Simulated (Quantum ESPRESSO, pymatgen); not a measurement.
# The cell of CsPbCl₃ by seven functionals, against the measured one

CsPbCl₃, cubic, space group Pm3̄m (No. 221), a = 5.605 Å, as measured (Journal of Physics C 14, 1713 (1981)). The cell and the atoms were relaxed at zero pressure with seven functionals in Quantum ESPRESSO.

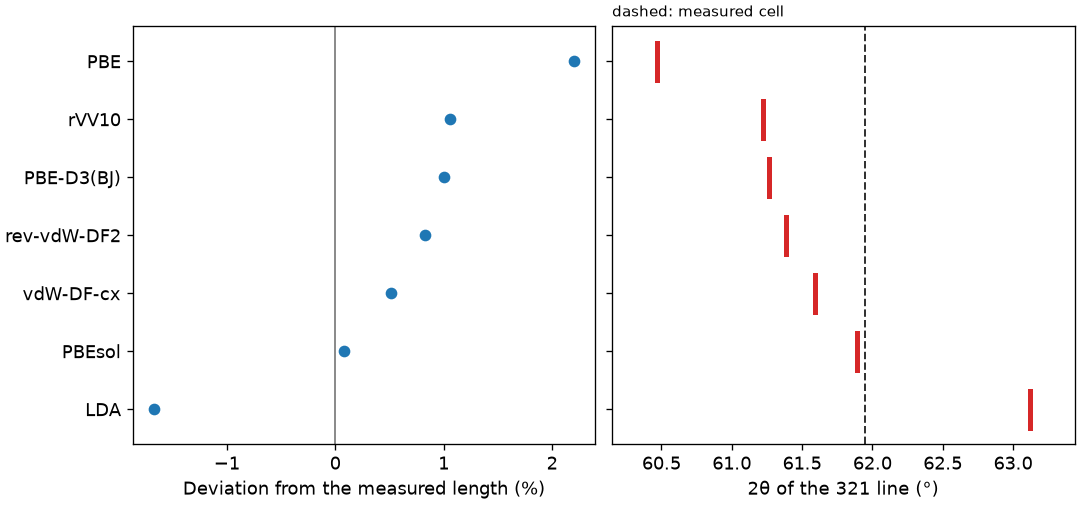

PBEsol comes closest to the measured volume (+0.2 %); LDA gives the smallest cell (−4.9 %) and PBE the largest (+6.8 %). LDA, PBEsol and PBE follow in their usual order: LDA binds most strongly, PBE least. The dispersion correction in PBE-D3(BJ) makes the cell's volume 3.5 % smaller than with PBE alone. In a powder pattern that matters: with Cu Kα radiation (1.5418 Å) the (321) line stands at 61.95° for the measured cell and between 60.47° and 63.12° for the computed ones, a smaller cell giving the larger angle. The computed cells leave out thermal expansion and zero-point motion, which usually make a real cell slightly larger; the temperature of the measurement isn't recorded.

| functional | a (Å) | volume (%) |
| --- | --- | --- |
| measured | 5.605 |  |
| LDA | 5.511 | −4.9 |
| PBEsol | 5.609 | +0.2 |
| vdW-DF-cx | 5.634 | +1.6 |
| rev-vdW-DF2 | 5.651 | +2.5 |
| PBE-D3(BJ) | 5.661 | +3.0 |
| rVV10 | 5.664 | +3.2 |
| PBE | 5.729 | +6.8 |

Measured cost of the runs behind these results (CsPbCl3), on shared hosts:

| program | run | level | atoms | k-mesh | cutoff | hardware | wall time |
| --- | --- | --- | --- | --- | --- | --- | --- |
| pymatgen | X-ray powder pattern | – | – | – | – | 4 threads of Arm Neoverse V2 | 1.6 s |
| Quantum ESPRESSO's pw.x | cell relaxation | PBE | 5 | 5×5×5 | 544.2 eV | 4 MPI ranks of Arm Neoverse V2 | 75 s |
| Quantum ESPRESSO's pw.x | cell relaxation | PBEsol | 5 | 5×5×5 | 544.2 eV | 4 MPI ranks of Arm Neoverse V2 | 49 s |
| Quantum ESPRESSO's pw.x | cell relaxation | LDA | 5 | 5×5×5 | 544.2 eV | 4 MPI ranks of Arm Neoverse V2 | 60 s |
| Quantum ESPRESSO's pw.x | cell relaxation | PBE-D3(BJ) | 5 | 5×5×5 | 544.2 eV | 4 MPI ranks of Arm Neoverse V2 | 68 s |
| Quantum ESPRESSO's pw.x | cell relaxation | vdW-DF-cx | 5 | 5×5×5 | 544.2 eV | 4 MPI ranks of Arm Neoverse V2 | 1.7 min |
| Quantum ESPRESSO's pw.x | cell relaxation | rVV10 | 5 | 5×5×5 | 544.2 eV | 4 MPI ranks of Arm Neoverse V2 | 97 s |
| Quantum ESPRESSO's pw.x | cell relaxation | rev-vdW-DF2 | 5 | 5×5×5 | 544.2 eV | 4 MPI ranks of Arm Neoverse V2 | 1.8 min |

[This study's Quantum ESPRESSO runs used version 7.5.]
